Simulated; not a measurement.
# Phonons of LuN under compression and expansion

LuN (space group Fm3̄m, No. 225), a = 4.702 Å. Phonons computed with PBEsol in the unnamed code at this volume V and at 0.97 and 1.03 V.

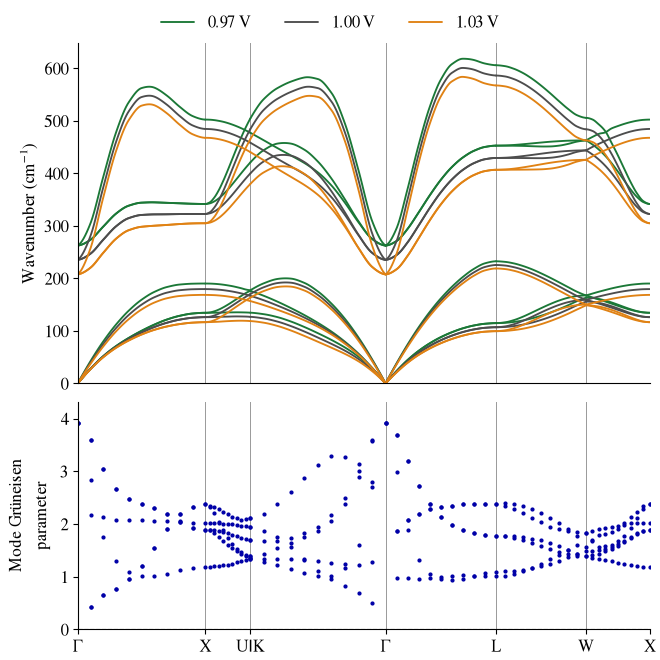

From 97 to 103 % of the volume the highest frequency goes from 618 cm⁻¹ to 584 cm⁻¹. Every branch softens as the crystal expands. The lower panel gives the mode Grüneisen parameters, −d ln ω / d ln V, one dot for each branch and wavevector. Their median on this path is 1.81.

Wall times in the study that this comes from, which may hold more runs than are used here (unnamed code, PBEsol, LuN, 2 atoms, cutoff 420 eV), all on 4 threads of Arm Neoverse V2, shared host:

| run | k-mesh | q-mesh | runs | wall time |
| --- | --- | --- | --- | --- |
| SCF | 6×6×6 | – | 1 | 1.1 s |
| cell relaxation | 16×16×16 | – | 2 | 3.2 to 15 s each |
| DFPT phonons | 16×16×16 | – | 1 | 14 s |
| DFPT phonons | 16×16×16 | 4×4×4 | 3 | 7.2 to 7.3 min each |
| SCF | 16×16×16 | – | 2 | 1.6 to 1.7 s each |
